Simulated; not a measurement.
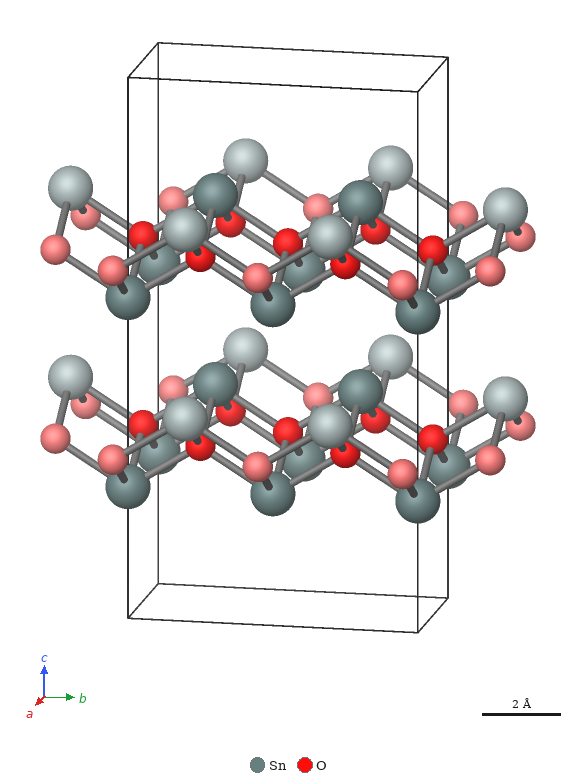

**Figure 1.** The input geometry (ball-and-stick view of the 1 × 2 repeat of the cell, with the vacuum cut short, seen slightly off an axis; neighbours outside the cell are drawn fainter). An atom can appear more than once, as a periodic image.

Run report: SnO, geometry relaxation (part 1 of 3)

The run: geometry relaxation of SnO (slab, 8 atoms in the cell). Method and program: DFT PBE+D3(BJ), scalar-relativistic, plane waves, PAW, PAW set soft_1, no spin polarisation.

The structure derives from an entry of the Crystallography Open Database. The input holds or restrains some coordinates. Forces given for the steps count only the free coordinates.

The input
```yaml
crystal:
  lattice:
    - [3.8201526697, 0.0002954396, 0.0]
    - [-0.0003145245, 3.8201526682, 0.0]
    - [0.0, 0.0, 22.2260755522]
  atoms:
    - { symbol: Sn, position: [0.9999453086, 0.9999453086, 0.2024648926] }
    - { symbol: O, position: [0.9999461247, 0.4999461247, 0.2555031819] }
    - { symbol: O, position: [0.4999461247, 0.9999461247, 0.2552878758] }
    - { symbol: Sn, position: [0.4999453086, 0.4999453086, 0.3081491953] }
    - { symbol: Sn, position: [0.9999453086, 0.9999453086, 0.4284724784] }
    - { symbol: O, position: [0.9999444925, 1.4999444925, 0.4813326275] }
    - { symbol: O, position: [1.4999444925, 0.9999444925, 0.4811173808] }
    - { symbol: Sn, position: [1.4999453086, 1.4999453086, 0.5341526516] }
basis:
  ecutwfc: 420
kpoints:
  mp_grid: { grid: [7, 7, 1] }
hamiltonian:
  xc: pbe
  pseudopotentials: { kind: paw, paw: { folder: soft_1 } }
  dispersion: d3bj
scf:
  occupations: { method: gaussian, width: 0.05 }
output:
  forces: true
  eigenvalues: true
relax:
  adjacent_minimum: "off"
  f_tol: 0.003
  max_steps: 20
  constraints: [{ site: 0 }, { sites: [1, 2, 3, 4, 5, 6, 7], fix: xy }]
efield:
  axis: 3
  dipole_correction: true
  ramp_width: 0.04
```

Hardware: 1 thread of Arm Neoverse V1, 24 GiB of memory available, shared host.

Launch command:
```bash
dft run input.yaml --threads 1 --pin off --max-ram 3072MiB --backend cpu --events-out ev --progress --plain --runs-dir out
```

The program's output
```
Warning: the atoms were moved onto the symmetric positions of the space group found under crystal.symmetry.tolerance 1.0e-5 (fractional; no operation is sought that the atoms, as they stand in a round, miss by more than twice it, and no atom is moved by as much as it), and the run uses the moved positions. Before a round's move an operation carried an atom to 8.82e-6 Å from where it should land, the largest such distance. Atom 1 (counting from 0) moved farthest, by 4.41e-6 Å; the longest move in fractions of the cell, of whichever atom, is 0.11 of the tolerance, in 1 round. To run the atoms as typed, lower crystal.symmetry.tolerance until the operations that they miss are no longer found, or set crystal.symmetry.detect: false (a key that needs symmetry detection or time reversal refuses this as the deck is read). The positions used, in the order of the run's atom list: position: [0.9999453086, 0.9999453086, 0.2024648926]; position: [0.9999453086, 0.4999453086, 0.2555031819]; position: [0.4999453086, 0.9999453086, 0.2552878758]; position: [0.4999453086, 0.4999453086, 0.3081491953]; position: [0.9999453086, 0.9999453086, 0.4284724784]; position: [0.9999453086, 1.4999453086, 0.4813326275]; position: [1.4999453086, 0.9999453086, 0.4811173808]; position: [1.4999453086, 1.4999453086, 0.5341526516]; The lattice was moved too: crystal.lattice misses the space group found at crystal.symmetry.tolerance 1.0e-5 in a digit that the deck types, which is why this is a warning: making the lattice exact moves one of its numbers by a whole unit of that number's last typed decimal, or more. The operation that it misses by the most changes a squared length by the fraction 9.99e-6. The run uses the lattice that is a stretch of the typed one, with no rotation, onto the one that keeps every operation to a double's rounding (on a very oblique basis the stretch itself rounds by more); the deck's lattice vector that moved farthest moved by 9.54e-6 Å. To run the lattice as typed, set crystal.symmetry.tolerance under 9.99e-6, the least fraction by which an operation that the lattice misses changes a squared length (the same key also sets how far an atom may lie from its image, so lowering it can lose operations that the atoms keep only within it), or set crystal.symmetry.detect: false, as for the atoms. crystal.lattice made exact, in Å and degrees: [[3.8201526689500964, 0.00030498204999997814, 0.0], [-0.00030498205000186574, 3.82015266897374, 0.0], [0.0, 0.0, 22.2260755522]]. Pasted over the deck's crystal.lattice, beside positions in fractional coordinates, it runs the same cell (given as lengths and angles, that cell in the form's own orientation, a rigid turn of the misfit's size from the one run here, for which a checkpoint.post_process_only pass over this run's state can be refused: where this run relaxes nothing, give such a pass this deck's own crystal.lattice, as typed; behind a relaxation, as crystal.lattice, the state's own cell, identity.cell in its checkpoint.json), and a matrix so pasted ends this notice, except on a very skew basis of the lattice, where the rounding of the pasted numbers themselves can read as a misfit: the cell is then moved again, and that move is told again. The lattice as run is in this notice's lattice.as_run_ang field (Run.prep()["deck_notices"] in Python, the deck_notice line of an events file, deck_notices of dft run --dry-run=json, or deck_notices in record.json in the deck's checkpoint.write directory).
Engine: dft, aarch64-unknown-linux-gnu
Pseudopotentials: kind: paw
Pseudopotential: Sn, paw, valence charge 14, recommended cutoff 420 eV (normal), [file]
Pseudopotential: O, paw, valence charge 6, recommended cutoff 420 eV (normal), [file]
Functional definition: PBE
  parameter kappa = 0.804
  parameter beta = 0.06672455060314922
  exchange = pbe_x(kappa = kappa, mu = beta*pi^2/3)
  correlation = pbe_c(beta = beta)
Crystal: 8 atoms, lattice volume = 324.358 Å³
Basis set: ecut = 420 eV, 6355 PW (Γ), exchange–correlation on 54×54×300 points (8 copies of the dense FFT grid, shifted against one another)
Bands: 48, of which v1, the nominal top of the filled ones, is band 40 counted from 1 (39 counted from 0)
Symmetry: 4 space group operations
k-points: 16 of 49
Non-local potential: Sn, projectors of the file, l = 0: 2, l = 1: 2, l = 2: 2, l = 3: 1
Non-local potential: O, projectors of the file, l = 0: 2, l = 1: 2, l = 2: 1
PAW form: soft (Blöchl's): semilocal exchange-correlation on the pseudo side does not see the compensation charge
PAW one-centre angular grid: Sn, 590 points (default); XC on 64 Gauss nodes
PAW one-centre angular grid: O, 110 points (default); XC on 64 Gauss nodes
Initial density: superposition of atomic densities (neutral atoms: chi_scale 0, normalization atom)
Initial wavefunctions: pseudopotential atomic-orbital guess
Functional: x = pbe(κ = 0.804, μ = 0.2195149727645171), c = pbe(β = 0.06672455060314922)
SCF iter   1: F=—  HF=-26376.230700 eV  |F-HF|=—  |Δ(HF+E_count)|=         —  Δρ=9.15e-2  dr2=3.16e1  ethr=3.10e-3  p=0.000 e·Å  D=2.53e-7 V/Å  ΔV_dip=-0.00 eV  dr2_dipole=2.67e-8  V_vac-E_F(+/−)=5.77/5.77 eV  ⟨swp⟩=7.0  Hψ=3030  notcnv=0
efield: sawtooth ramp at fractional position 0.8483 (placed from the atoms, in the widest stretch of the axis that holds none; the zero of the levels goes with the place), width 0.0400; the density the first Hamiltonian is built on has a dipole p = 0.000 e·Å; the dipole correction subtracts the counter field D = 2.53e-7 V/Å, which shifts the + side's vacuum level by -0.00 eV against the − side's; the planar-averaged density in the ramp window peaks in size at 2.9e-6 e/Å³
preconditioner: auto → Resta (q_TF=auto, 2.161 Å⁻¹)  ε∞=2.0  [insulator: Δε(μ)=2.465 eV  Ē_g=18.213 eV  σ=0.050 eV  W_gap=1.00  n_scr=50 (ndim 8)  ℏωp=18.4 eV  f_vac=0.509  D(μ)=0.00/eV (n_scr^D=0)  ε∞_Penn≈2.0  vacuum switching on, ρ_ref=2.4e-2 e/Å³]
SCF iter   2: F=—  HF=-26370.266782 eV  |F-HF|=—  |Δ(HF+E_count)|=    5.96e0  Δρ=6.29e-2  dr2=9.19e0  ethr=3.10e-3  p=-0.000 e·Å  D=-3.93e-5 V/Å  ΔV_dip=0.00 eV  dr2_dipole=2.97e-8  V_vac-E_F(+/−)=3.07/3.07 eV  ⟨swp⟩=4.8  Hψ=2040  notcnv=0  defer=50
SCF iter   3: F=—  HF=-26368.500056 eV  |F-HF|=—  |Δ(HF+E_count)|=    1.77e0  Δρ=1.40e-2  dr2=5.48e-1  ethr=3.10e-3  p=-0.000 e·Å  D=-9.89e-6 V/Å  ΔV_dip=0.00 eV  dr2_dipole=3.88e-10  V_vac-E_F(+/−)=4.17/4.17 eV  ⟨swp⟩=3.1  Hψ=1379  notcnv=0  defer=46
SCF iter   4: F=—  HF=-26368.464276 eV  |F-HF|=—  |Δ(HF+E_count)|=   3.58e-2  Δρ=4.96e-3  dr2=1.90e-1  ethr=6.85e-4  p=0.000 e·Å  D=1.27e-5 V/Å  ΔV_dip=-0.00 eV  dr2_dipole=2.76e-8  V_vac-E_F(+/−)=3.40/3.41 eV  ⟨swp⟩=3.1  Hψ=1251  notcnv=0  defer=46
SCF iter   5: F=—  HF=-26368.432468 eV  |F-HF|=—  |Δ(HF+E_count)|=   3.18e-2  Δρ=2.05e-3  dr2=2.19e-2  ethr=2.38e-4  p=-0.000 e·Å  D=-2.92e-5 V/Å  ΔV_dip=0.00 eV  dr2_dipole=2.82e-8  V_vac-E_F(+/−)=3.82/3.81 eV  ⟨swp⟩=2.9  Hψ=1109  notcnv=0  defer=47
SCF iter   6: F=—  HF=-26368.427792 eV  |F-HF|=—  |Δ(HF+E_count)|=   4.68e-3  Δρ=4.75e-4  dr2=8.58e-4  ethr=2.74e-5  p=0.000 e·Å  D=1.50e-5 V/Å  ΔV_dip=-0.00 eV  dr2_dipole=3.43e-8  V_vac-E_F(+/−)=3.84/3.84 eV  ⟨swp⟩=2.0  Hψ=1004  notcnv=0  defer=47
SCF iter   7: F=—  HF=-26368.428015 eV  |F-HF|=—  |Δ(HF+E_count)|=   2.23e-4  Δρ=2.89e-4  dr2=4.25e-4  ethr=1.07e-6  p=-0.000 e·Å  D=-1.08e-4 V/Å  ΔV_dip=0.00 eV  dr2_dipole=5.28e-7  V_vac-E_F(+/−)=3.88/3.88 eV  ⟨swp⟩=3.8  Hψ=1649  notcnv=0  defer=47
SCF iter   8: F=—  HF=-26368.427932 eV  |F-HF|=—  |Δ(HF+E_count)|=   8.28e-5  Δρ=8.20e-5  dr2=3.01e-5  ethr=5.31e-7  p=0.000 e·Å  D=2.09e-4 V/Å  ΔV_dip=-0.00 eV  dr2_dipole=2.46e-6  V_vac-E_F(+/−)=3.87/3.87 eV  ⟨swp⟩=2.0  Hψ=943  notcnv=0  defer=47
SCF iter   9: F=—  HF=-26368.427730 eV  |F-HF|=—  |Δ(HF+E_count)|=   2.02e-4  Δρ=3.59e-5  dr2=6.16e-6  ethr=3.76e-8  p=-0.000 e·Å  D=-9.66e-5 V/Å  ΔV_dip=0.00 eV  dr2_dipole=3.71e-7  V_vac-E_F(+/−)=3.87/3.86 eV  ⟨swp⟩=2.0  Hψ=1045  notcnv=0  defer=47
SCF iter  10: F=—  HF=-26368.427729 eV  |F-HF|=—  |Δ(HF+E_count)|=   6.51e-7  Δρ=1.46e-5  dr2=9.15e-7  ethr=7.70e-9  p=-0.000 e·Å  D=-2.61e-5 V/Å  ΔV_dip=0.00 eV  dr2_dipole=1.39e-8  V_vac-E_F(+/−)=3.87/3.87 eV  ⟨swp⟩=2.3  Hψ=1053  notcnv=0  defer=47
iter 11 did not close the SCF: its close was put off until two iterations running show no level that it waits for move by more than its bar (scf_convergence_deferred on its scf_iter line)
SCF iter  11: F=-26368.427729 eV  HF=-26368.427729 eV  |F-HF|=1.10e-7  |Δ(HF+E_count)|=   3.81e-8  Δρ=5.61e-6  dr2=1.35e-7  ethr=2.81e-10  p=-0.000 e·Å  D=-2.65e-5 V/Å  ΔV_dip=0.00 eV  dr2_dipole=1.31e-8  V_vac-E_F(+/−)=3.87/3.87 eV  ⟨swp⟩=16.4  Hψ=4125  notcnv=0
iter 12 did not close the SCF: its close was put off until two iterations running show no level that it waits for move by more than its bar (scf_convergence_deferred on its scf_iter line)
SCF iter  12: F=-26368.427729 eV  HF=-26368.427729 eV  |F-HF|=2.16e-9  |Δ(HF+E_count)|=   8.66e-9  Δρ=1.36e-6  dr2=4.54e-9  ethr=1.69e-10  p=-0.000 e·Å  D=-1.11e-5 V/Å  ΔV_dip=0.00 eV  dr2_dipole=2.57e-11  V_vac-E_F(+/−)=3.87/3.87 eV  ⟨swp⟩=3.5  Hψ=2638  notcnv=0
SCF iter  13: F=-26368.427729 eV  HF=-26368.427729 eV  |F-HF|=1.71e-10  |Δ(HF+E_count)|=   3.83e-9  Δρ=2.64e-7  dr2=2.50e-10  ethr=5.67e-12  p=-0.000 e·Å  D=-1.04e-5 V/Å  ΔV_dip=0.00 eV  dr2_dipole=1.02e-12  V_vac-E_F(+/−)=3.87/3.87 eV  ⟨swp⟩=1.7  Hψ=1921  notcnv=0
SCF 1 converged in 13 iterations: F = -26368.427729 eV  dr2 = 2.50e-10
  greatest PAW one-centre occupation: 0.993 electrons in one spin orbital (limit 2), on the Sn atom at site 7 (counted from 0), in its partial waves of l = 2
relax step   1: F+E_penalty+E_count = -26368.42772895 eV  Δ(F+E_penalty+E_count) = +0.000e0 eV  max|allowed force component| = 1.065e-1 eV/Å  Δτ_max = 0.0000 Å  (13 SCF iters, dr2 threshold 2.25e-7 eV, accepted)
Initial density: handed on by an earlier stage of this run
Initial wavefunctions: those handed on with the density
iter 1 solved again at ethr=3.97e-4 eV; its pass at ethr=3.10e-3 eV (dr2=3.18e-1 eV) is discarded
SCF iter   1: F=—  HF=-26368.526532 eV  |F-HF|=—  |Δ(HF+E_count)|=         —  Δρ=9.20e-3  dr2=3.19e-1  ethr=3.97e-4  p=-0.000 e·Å  D=-1.04e-5 V/Å  ΔV_dip=0.00 eV  dr2_dipole=2.28e-4  V_vac-E_F(+/−)=3.99/3.99 eV  ⟨swp⟩=1.6  Hψ=3174  notcnv=0  defer=43
efield: sawtooth ramp at fractional position 0.8483 (handed on by an earlier solve), width 0.0400; the density the first Hamiltonian is built on has a dipole p = -0.000 e·Å; the dipole correction subtracts the counter field D = -1.04e-5 V/Å, which shifts the + side's vacuum level by +0.00 eV against the − side's; the planar-averaged density in the ramp window peaks in size at 2.3e-6 e/Å³
preconditioner: auto → Resta (q_TF=auto, 2.161 Å⁻¹)  ε∞=2.1  [insulator: Δε(μ)=1.188 eV  Ē_g=17.734 eV  σ=0.050 eV  W_gap=1.00  n_scr=50 (ndim 8)  ℏωp=18.4 eV  f_vac=0.535  D(μ)=0.00/eV (n_scr^D=0)  ε∞_Penn≈2.1  vacuum switching on, ρ_ref=2.3e-2 e/Å³]
SCF iter   2: F=—  HF=-26368.445626 eV  |F-HF|=—  |Δ(HF+E_count)|=   8.09e-2  Δρ=4.51e-3  dr2=5.93e-2  ethr=3.97e-4  p=0.005 e·Å  D=2.65e-3 V/Å  ΔV_dip=-0.06 eV  dr2_dipole=1.63e-5  V_vac-E_F(+/−)=3.79/3.85 eV  ⟨swp⟩=2.2  Hψ=1065  notcnv=0  defer=43
SCF iter   3: F=—  HF=-26368.443189 eV  |F-HF|=—  |Δ(HF+E_count)|=   2.44e-3  Δρ=3.21e-3  dr2=3.70e-2  ethr=7.41e-5  p=-0.002 e·Å  D=-1.11e-3 V/Å  ΔV_dip=0.02 eV  dr2_dipole=4.10e-4  V_vac-E_F(+/−)=4.00/3.98 eV  ⟨swp⟩=2.1  Hψ=1128  notcnv=0  defer=45
SCF iter   4: F=—  HF=-26368.438408 eV  |F-HF|=—  |Δ(HF+E_count)|=   4.78e-3  Δρ=1.05e-3  dr2=3.10e-3  ethr=4.62e-5  p=-0.009 e·Å  D=-5.10e-3 V/Å  ΔV_dip=0.11 eV  dr2_dipole=4.56e-4  V_vac-E_F(+/−)=3.99/3.87 eV  ⟨swp⟩=2.0  Hψ=1191  notcnv=0  defer=45
SCF iter   5: F=—  HF=-26368.438590 eV  |F-HF|=—  |Δ(HF+E_count)|=   1.82e-4  Δρ=3.46e-4  dr2=7.02e-4  ethr=3.88e-6  p=0.001 e·Å  D=4.20e-4 V/Å  ΔV_dip=-0.01 eV  dr2_dipole=1.86e-4  V_vac-E_F(+/−)=3.90/3.91 eV  ⟨swp⟩=2.0  Hψ=988  notcnv=0  defer=45
SCF iter   6: F=—  HF=-26368.438379 eV  |F-HF|=—  |Δ(HF+E_count)|=   2.11e-4  Δρ=1.26e-4  dr2=6.28e-5  ethr=8.78e-7  p=-0.003 e·Å  D=-1.50e-3 V/Å  ΔV_dip=0.03 eV  dr2_dipole=1.22e-7  V_vac-E_F(+/−)=3.93/3.90 eV  ⟨swp⟩=2.0  Hψ=948  notcnv=0  defer=45
SCF iter   7: F=—  HF=-26368.438382 eV  |F-HF|=—  |Δ(HF+E_count)|=   2.70e-6  Δρ=4.26e-5  dr2=5.96e-6  ethr=7.85e-8  p=-0.003 e·Å  D=-1.53e-3 V/Å  ΔV_dip=0.03 eV  dr2_dipole=8.69e-11  V_vac-E_F(+/−)=3.93/3.90 eV  ⟨swp⟩=2.0  Hψ=988  notcnv=0  defer=45
SCF iter   8: F=—  HF=-26368.438385 eV  |F-HF|=—  |Δ(HF+E_count)|=   3.30e-6  Δρ=2.25e-5  dr2=1.75e-6  ethr=7.45e-9  p=-0.003 e·Å  D=-1.40e-3 V/Å  ΔV_dip=0.03 eV  dr2_dipole=1.78e-7  V_vac-E_F(+/−)=3.93/3.90 eV  ⟨swp⟩=2.4  Hψ=1380  notcnv=0  defer=45
SCF iter   9: F=-26368.438385 eV  HF=-26368.438385 eV  |F-HF|=3.17e-8  |Δ(HF+E_count)|=   4.91e-8  Δρ=5.54e-6  dr2=9.97e-8  ethr=8.86e-10  p=-0.003 e·Å  D=-1.49e-3 V/Å  ΔV_dip=0.03 eV  dr2_dipole=6.12e-9  V_vac-E_F(+/−)=3.93/3.90 eV  ⟨swp⟩=14.3  Hψ=3798  notcnv=0
SCF 2 converged in 9 iterations: F = -26368.438385 eV  dr2 = 9.97e-8
relax step   2: F+E_penalty+E_count = -26368.43838489 eV  Δ(F+E_penalty+E_count) = -1.066e-2 eV  max|allowed force component| = 2.038e-1 eV/Å  Δτ_max = 0.1949 Å  (9 SCF iters, dr2 threshold 7.09e-7 eV, accepted)
SCF iter   1: F=—  HF=-26368.442218 eV  |F-HF|=—  |Δ(HF+E_count)|=         —  Δρ=6.61e-4  dr2=1.96e-3  ethr=1.98e-5  p=-0.003 e·Å  D=-1.49e-3 V/Å  ΔV_dip=0.03 eV  dr2_dipole=2.17e-5  V_vac-E_F(+/−)=3.91/3.87 eV  ⟨swp⟩=3.0  Hψ=1536  notcnv=0  defer=45
efield: sawtooth ramp at fractional position 0.8483 (handed on by an earlier solve), width 0.0400; the density the first Hamiltonian is built on has a dipole p = -0.003 e·Å; the dipole correction subtracts the counter field D = -1.49e-3 V/Å, which shifts the + side's vacuum level by +0.03 eV against the − side's; the planar-averaged density in the ramp window peaks in size at 2.5e-6 e/Å³
preconditioner: auto → Resta (q_TF=auto, 2.161 Å⁻¹)  ε∞=2.1  [insulator: Δε(μ)=1.250 eV  Ē_g=17.744 eV  σ=0.050 eV  W_gap=1.00  n_scr=50 (ndim 8)  ℏωp=18.4 eV  f_vac=0.533  D(μ)=0.00/eV (n_scr^D=0)  ε∞_Penn≈2.1  vacuum switching on, ρ_ref=2.3e-2 e/Å³]
SCF iter   2: F=—  HF=-26368.441480 eV  |F-HF|=—  |Δ(HF+E_count)|=   7.37e-4  Δρ=3.48e-4  dr2=3.42e-4  ethr=2.45e-6  p=-0.000 e·Å  D=-1.43e-4 V/Å  ΔV_dip=0.00 eV  dr2_dipole=2.98e-6  V_vac-E_F(+/−)=3.92/3.91 eV  ⟨swp⟩=2.0  Hψ=1092  notcnv=0  defer=45
SCF iter   3: F=—  HF=-26368.441440 eV  |F-HF|=—  |Δ(HF+E_count)|=   4.02e-5  Δρ=1.88e-4  dr2=1.43e-4  ethr=4.28e-7  p=-0.002 e·Å  D=-1.07e-3 V/Å  ΔV_dip=0.02 eV  dr2_dipole=7.93e-6  V_vac-E_F(+/−)=3.91/3.89 eV  ⟨swp⟩=2.0  Hψ=1035  notcnv=0  defer=45
SCF iter   4: F=—  HF=-26368.441418 eV  |F-HF|=—  |Δ(HF+E_count)|=   2.19e-5  Δρ=6.38e-5  dr2=9.60e-6  ethr=1.78e-7  p=-0.001 e·Å  D=-4.69e-4 V/Å  ΔV_dip=0.01 eV  dr2_dipole=2.92e-9  V_vac-E_F(+/−)=3.91/3.90 eV  ⟨swp⟩=2.0  Hψ=951  notcnv=0  defer=45
SCF iter   5: F=—  HF=-26368.441419 eV  |F-HF|=—  |Δ(HF+E_count)|=   7.95e-7  Δρ=2.72e-5  dr2=2.77e-6  ethr=3.24e-9  p=-0.001 e·Å  D=-4.33e-4 V/Å  ΔV_dip=0.01 eV  dr2_dipole=2.14e-7  V_vac-E_F(+/−)=3.91/3.90 eV  ⟨swp⟩=13.5  Hψ=4039  notcnv=0
SCF iter   6: F=-26368.441419 eV  HF=-26368.441419 eV  |F-HF|=1.56e-7  |Δ(HF+E_count)|=   2.33e-7  Δρ=7.41e-6  dr2=2.52e-7  ethr=3.24e-9  p=-0.001 e·Å  D=-5.35e-4 V/Å  ΔV_dip=0.01 eV  dr2_dipole=6.04e-8  V_vac-E_F(+/−)=3.91/3.90 eV  ⟨swp⟩=6.6  Hψ=2950  notcnv=0
SCF 3 converged in 6 iterations: F = -26368.441419 eV  dr2 = 2.52e-7
relax step   3: F+E_penalty+E_count = -26368.44141870 eV  Δ(F+E_penalty+E_count) = -3.034e-3 eV  max|allowed force component| = 3.360e-2 eV/Å  Δτ_max = 0.0180 Å  (6 SCF iters, dr2 threshold 2.60e-6 eV, accepted)
```

Time and hardware: the PBE+D3(BJ) relaxation behind this (8 atoms in its input) took 2.6 min on one thread of Arm Neoverse V1. The machine was shared with other jobs. The program was a development build.
